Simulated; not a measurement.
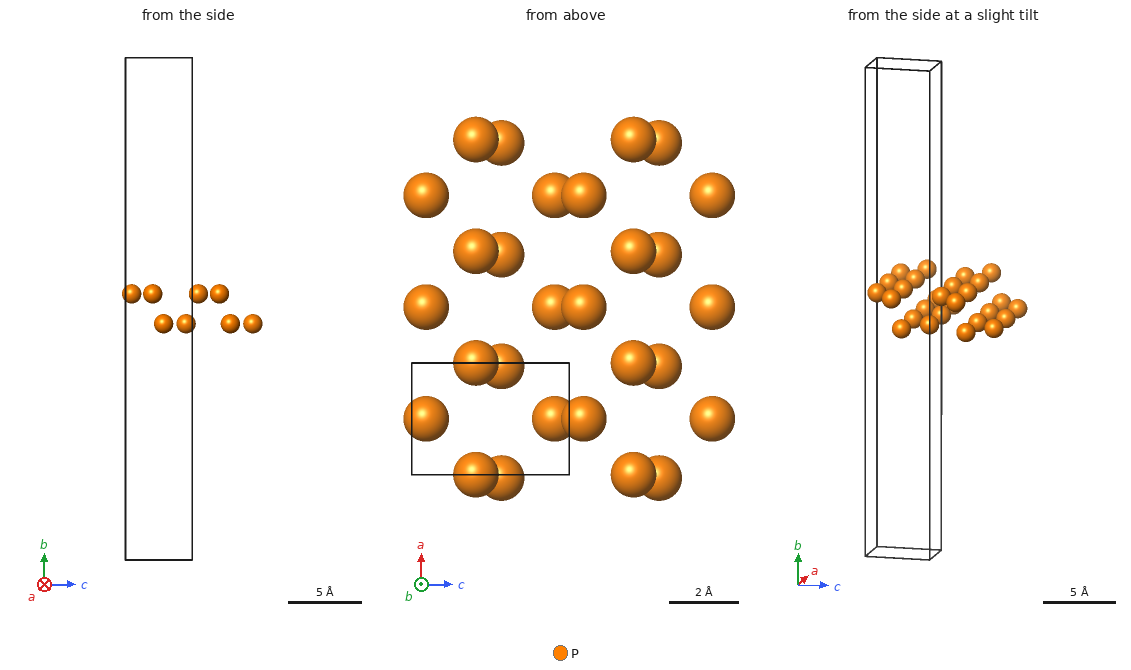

A spheres-only picture of a periodic sheet, seen from the side, from above and from the side at a slight tilt. The surface normal points up in side views; the box is the simulation cell. 3×2 cells are drawn in the plane, with atoms at the edges repeated.

The cell holds 4 P.

### What is the slab's thickness, atom centre to atom centre?

About 2.1 Å from the lowest to the highest atom, with about 33 Å of vacuum to the next image.

### Count the planes and say what each contains, starting at the top.

Two planes: P / P.

Its origin is a structure listed in the Materials Project. The cell was then strained or its atoms displaced on purpose. It was run through an electronic-structure code as a DFT input.

At this level of theory the run's own cell isn't at rest (forces up to 1.3 eV/Å), so its distances can differ from those at equilibrium, the more so the softer the solid.

Run time: the PBEsol single point behind this (4 atoms in its input) took 9.5 s of wall time on one thread of Intel Xeon 6975P-C (Granite Rapids), with a peak memory of 0.59 GiB. The host was shared, and the program was a development build.
